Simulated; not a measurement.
# BaSrCaN2 (model structure): convergence and level of theory in optics, part 2 of 2

Aim: to see which settings the spectrum of BaSrCaN2 (model structure) depends on, and what each costs. The cell was made here by substitution or stacking, whether or not such a phase is known.

DFT, PBE, plane-wave PAW, default files, scalar-relativistic, independent-particle optical response without local fields.

So far. Step 5 (Line width, 0.03 eV): The strongest peak goes from 3.12 to 3.09 eV, at about the same cost.

### 7. Settings drawn wide

A setting or two is moved away from the usual value to see whether the spectrum cares.

input.yaml reads:

```yaml
crystal:
  lattice:
    - [3.8009838564, 0.0, 0.0]
    - [-5.7014757846, 3.291748579, 0.0]
    - [0.0, 0.0, 34.8381950458]
  atoms:
    - { symbol: Ba, position: [0.0, 0.0, 0.387672283] }
    - { symbol: Sr, position: [0.0, 0.3333333333, 0.2292284531] }
    - { symbol: Ca, position: [0.0, 0.6666666667, 0.3058211224] }
    - { symbol: "N", position: [0.0, 0.0, 0.2611577258] }
    - { symbol: "N", position: [0.0, 0.3333333333, 0.3505182387] }
  periodic: [true, true, false]
kpoints:
  mp_grid: { grid: [18, 18, 1] }
scf:
  occupations: { method: fermi_dirac, width: 0.1 }
  mixing: { algorithm: broyden, beta: 0.3, ndim: 4 }
hamiltonian:
  xc: pbe
  pseudopotentials: { kind: paw }
output:
  optics:
    e_range: [0, 12]
    de: 0.05
    sigma: 0.1
    drude_damping: 0.1
    nscf_kmesh: { grid: [27, 27, 1] }
    bands: { spectra_wanted_up_to: 12 }
basis:
  ecutrho_ratio: 12
```

Started as:

```
dft run input.yaml --threads 4 --pin off --max-ram 8192MiB --backend cpu --events-out ev --progress --plain --runs-dir out
```

Numbers of over 12 decimals in the logs are rounded to 6 here.

The program printed:

```text
[...]
Crystal: 5 atoms, lattice volume = 435.891 Å³
Basis set: ecut = 420 eV, 8541 PW (Γ)
Bands: 25, of which v1, the nominal top of the filled ones, is band 20 counted from 1 (19 counted from 0)
[...]
k-points: 37 of 324 (time reversal used)
[...]
SCF 1 converged in 19 iterations: F = -12080.995895 eV  dr2 = 9.62e-12
[...]
SCF converged after 19 iterations
[...]
Free energy (F): -12080.995895 eV
[...]
Fermi energy:    -2.156355 eV
[...]
(head of the table of spectra)
# intraband_term = drude
# n_periodic_directions = 2
[...]
# eps1_interband_at_0_completed(xx yy zz) = 10.391573 10.391573 6.234005
# k_sum = mesh_cells
# eps2_relative_error = 0.0005
# drude_weight_relative_error = 0.0039
# eps1_interband_at_0_relative_error = 0.0142
# f_sum_interband_n_eff(xx yy zz) = 30.685327 30.685327 30.660397
# f_sum_interband_n_eff_momentum_only(xx yy zz) = 30.675009 30.675009 30.596785
# fermi_ev = -2.156300
# fermi_mp_grid = 27 27 1
# fermi_mp_shift = 0 0 0
# occupation_method = fermi_dirac
# smearing_width_ev = 1e-1
# drude_damping_ev = 1e-1
[...]
# drude_plasma_energy_ev(xx yy zz) = 0.599424 0.599424 0.000000
# f_sum_intraband_n_eff(xx yy zz) = 0.113588 0.113588 0.000000
# f_sum_n_eff(xx yy zz) = 30.798915 30.798915 30.660397 of n_electrons = 40.000000
```

Elapsed: 5.1 min, on 4 threads of Intel Xeon Platinum 8259CL at 2.50GHz (Skylake/Cascade Lake), shared host; peak memory 3.5 GiB; 17 min of CPU time.

This step gave:

```
strongest absorbance peak                           : 3.123 eV
peak absorbance                                     : 15.29 %
bands summed                                        : 115
spectra valid up to                                 : 19.64 eV
program's estimate of the k-sum error in Im epsilon : 0.05 %
electrons in the f-sum                              : 30.80
```

The absorbance of the free sheet has structure finer than the step of the table below, so its rows give means over 0.5 eV, whole bins alone (the curve runs from 0.3 to 12 eV). Peaks (eV: height): base run 3.10: 15.2, 3.50: 14.8, 5.60: 10.7, 7.35: 13.8, 10.80: 5.14; settings drawn wide 3.10: 15.2, 3.50: 14.8, 5.60: 10.7, 7.35: 13.8, 10.80: 5.14.

The runs together. Table of absorbance of the free sheet by photon energy; means over each step:

| photon energy (eV) | base run (%) | settings drawn wide (%) |
| --- | --- | --- |
| 1.0 | 3.01 | 3.01 |
| 1.5 | 3.57 | 3.57 |
| 2.0 | 4.89 | 4.88 |
| 2.5 | 6.67 | 6.67 |
| 3.0 | 12.7 | 12.7 |
| 3.5 | 13.9 | 13.9 |
| 4.0 | 11.3 | 11.3 |
| 4.5 | 7.14 | 7.14 |
| 5.0 | 6.96 | 6.97 |
| 5.5 | 9.41 | 9.41 |
| 6.0 | 9.71 | 9.71 |
| 6.5 | 8.86 | 8.86 |
| 7.0 | 10.5 | 10.5 |
| 7.5 | 12.6 | 12.6 |
| 8.0 | 9.67 | 9.67 |
| 8.5 | 8.43 | 8.43 |
| 9.0 | 8.21 | 8.20 |
| 9.5 | 5.30 | 5.30 |
| 10.0 | 4.15 | 4.14 |
| 10.5 | 4.04 | 4.04 |
| 11.0 | 4.49 | 4.49 |
| 11.5 | 4.13 | 4.13 |

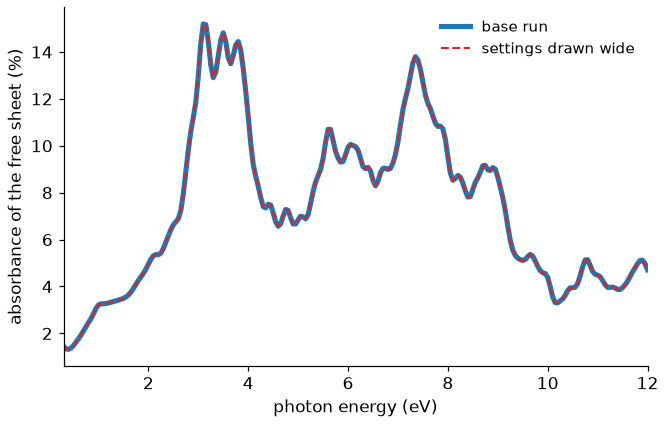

Absorbance of the free sheet against photon energy.

The strongest peak stays at 3.12 eV, at about the same cost.

### 8. Functional PBEsol

The cell stays as it is, so only the potential changes with the functional.

This step: DFT, PBEsol, plane-wave PAW, default files, scalar-relativistic, independent-particle optical response without local fields.

Changes to input.yaml since step 7:

```diff
@@ -16,5 +16,4 @@
   occupations: { method: fermi_dirac, width: 0.1 }
-  mixing: { algorithm: broyden, beta: 0.3, ndim: 4 }
 hamiltonian:
-  xc: pbe
+  xc: pbesol
   pseudopotentials: { kind: paw }
@@ -28,3 +27 @@
     bands: { spectra_wanted_up_to: 12 }
-basis:
-  ecutrho_ratio: 12
```

The program printed:

```text
[...]
Crystal: 5 atoms, lattice volume = 435.891 Å³
Basis set: ecut = 420 eV, 8541 PW (Γ)
Bands: 25, of which v1, the nominal top of the filled ones, is band 20 counted from 1 (19 counted from 0)
[...]
k-points: 37 of 324 (time reversal used)
[...]
SCF 1 converged in 15 iterations: F = -11908.333507 eV  dr2 = 7.62e-12
[...]
SCF converged after 15 iterations
Free energy (F): -11908.333507 eV
[...]
Fermi energy:    -2.169753 eV
[...]
(head of the table of spectra)
# intraband_term = drude
# n_periodic_directions = 2
[...]
# eps1_interband_at_0_completed(xx yy zz) = 9.938465 9.938465 6.058504
# k_sum = mesh_cells
# eps2_relative_error = 0.0004
# drude_weight_relative_error = 0.0036
# eps1_interband_at_0_relative_error = 0.0137
# f_sum_interband_n_eff(xx yy zz) = 30.718236 30.718236 30.686807
# f_sum_interband_n_eff_momentum_only(xx yy zz) = 30.744723 30.744723 30.661005
# fermi_ev = -2.169698
# fermi_mp_grid = 27 27 1
# fermi_mp_shift = 0 0 0
# occupation_method = fermi_dirac
# smearing_width_ev = 1e-1
# drude_damping_ev = 1e-1
[...]
# drude_plasma_energy_ev(xx yy zz) = 0.585034 0.585034 0.000000
# f_sum_intraband_n_eff(xx yy zz) = 0.108200 0.108200 0.000000
# f_sum_n_eff(xx yy zz) = 30.826435 30.826435 30.686807 of n_electrons = 40.000000
```

Wall time 4.7 min (4 threads); peak memory 3.2 GiB.

Numbers from this step:

```
strongest absorbance peak                           : 3.075 eV
peak absorbance                                     : 16.03 %
spectra valid up to                                 : 19.46 eV
program's estimate of the k-sum error in Im epsilon : 0.04 %
electrons in the f-sum                              : 30.83
```

The absorbance of the free sheet has structure finer than the step of the table below, so its rows give means over 0.5 eV, whole bins alone (the curve runs from 0.3 to 12 eV). Peaks (eV: height): base run 3.10: 15.2, 3.50: 14.8, 5.60: 10.7, 7.35: 13.8, 10.80: 5.14; functional PBEsol 3.10: 15.9, 5.60: 11.2, 7.40: 13.5, 10.80: 5.37.

The runs together. Table of absorbance of the free sheet by photon energy; means over each step:

| photon energy (eV) | base run (%) | functional PBEsol (%) |
| --- | --- | --- |
| 1.0 | 3.01 | 3.05 |
| 1.5 | 3.57 | 3.65 |
| 2.0 | 4.89 | 5.03 |
| 2.5 | 6.67 | 6.94 |
| 3.0 | 12.7 | 13.5 |
| 3.5 | 13.9 | 13.8 |
| 4.0 | 11.3 | 11.3 |
| 4.5 | 7.14 | 7.04 |
| 5.0 | 6.96 | 7.13 |
| 5.5 | 9.41 | 9.67 |
| 6.0 | 9.71 | 9.81 |
| 6.5 | 8.86 | 8.76 |
| 7.0 | 10.5 | 10.1 |
| 7.5 | 12.6 | 12.5 |
| 8.0 | 9.67 | 9.84 |
| 8.5 | 8.43 | 8.65 |
| 9.0 | 8.21 | 8.44 |
| 9.5 | 5.30 | 5.26 |
| 10.0 | 4.15 | 4.30 |
| 10.5 | 4.04 | 4.01 |
| 11.0 | 4.49 | 4.71 |
| 11.5 | 4.13 | 4.29 |

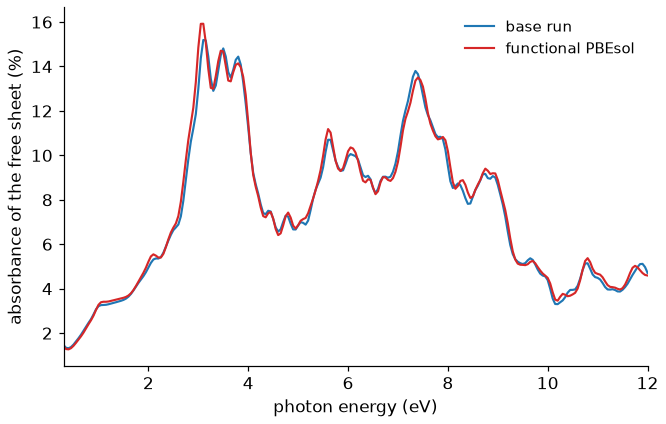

Absorbance of the free sheet, plotted against photon energy.

The strongest peak goes from 3.12 to 3.08 eV, at about the same cost.

### 9. Runs side by side

Missteps, static runs and runs along another axis are left out of this table.

Times are for 4 threads of Intel Xeon Platinum 8259CL at 2.50GHz (Skylake/Cascade Lake), shared host. Results by setting:

| no. | run | strongest absorbance peak (eV) | time | memory (GiB) |
| --- | --- | --- | --- | --- |
| 1 | spectrum | 3.124 | 4.9 min | 3.2 |
| 2 | line width, 0.03 eV | 3.091 | 4.7 min | 3.2 |
| 3 | settings drawn wide | 3.123 | 5.1 min | 3.5 |
| 4 | functional PBEsol | 3.075 | 4.7 min | 3.2 |

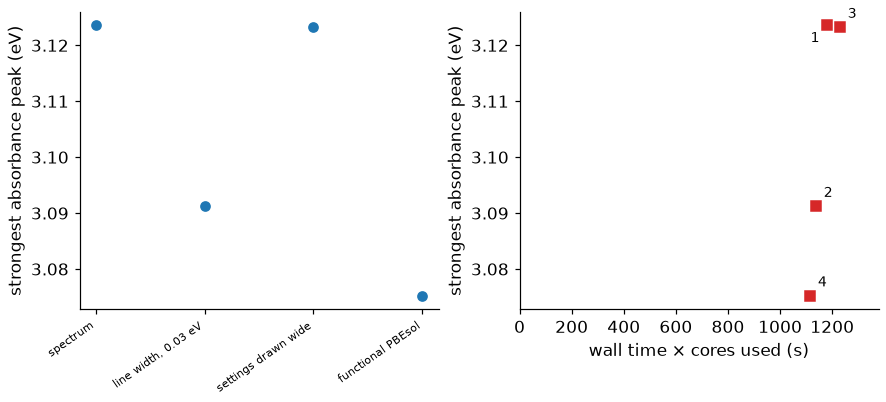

The series as plots; the last panel sets the first result against cost, with the runs numbered as in the table.

### 10. Summary of results

| Property | Result |
| --- | --- |
| strongest absorbance peak | 3.12 eV |
| peak absorbance | 15.3 % |

What this shows: In the base run the highest peak of the absorbance, the carriers’ rise at the lowest energies apart, is 15.3 % of normally incident light, at 3.12 eV (E ∥ x, up to 12 eV). In the base run ε includes the program's bounded estimate of what the bands above those summed add. The carriers' damping of 0.1 eV is typed, not computed; it shapes the response at the lowest energies. Spin-orbit coupling is left out of the base run although heavy atoms are present. In the base run the cell is 34.8 Å high, and the in-plane polarisability is (ε − 1) times that height over 4π; a run in another cell uses its own height. The gap is so small that the smearing puts carriers across it; at a true gap they would be absent, and excitons are missing too. The Fermi-Dirac width of 0.1 eV acts as an electron temperature of 1200 K in the carriers' term. Besides steps told in other documents, this task had 1 step that ran out of time; those not told in a step above aren't shown.

[Logs are printed without paths, hosts, clocks, repeated set-up lines and the standing remarks that a program may print on its own settings, such as how far it seeks lower states.]

[Hosts, paths, dates, database ids (printed as entryN), source tags and the programs' standing remarks are cut or masked in the printed files.]
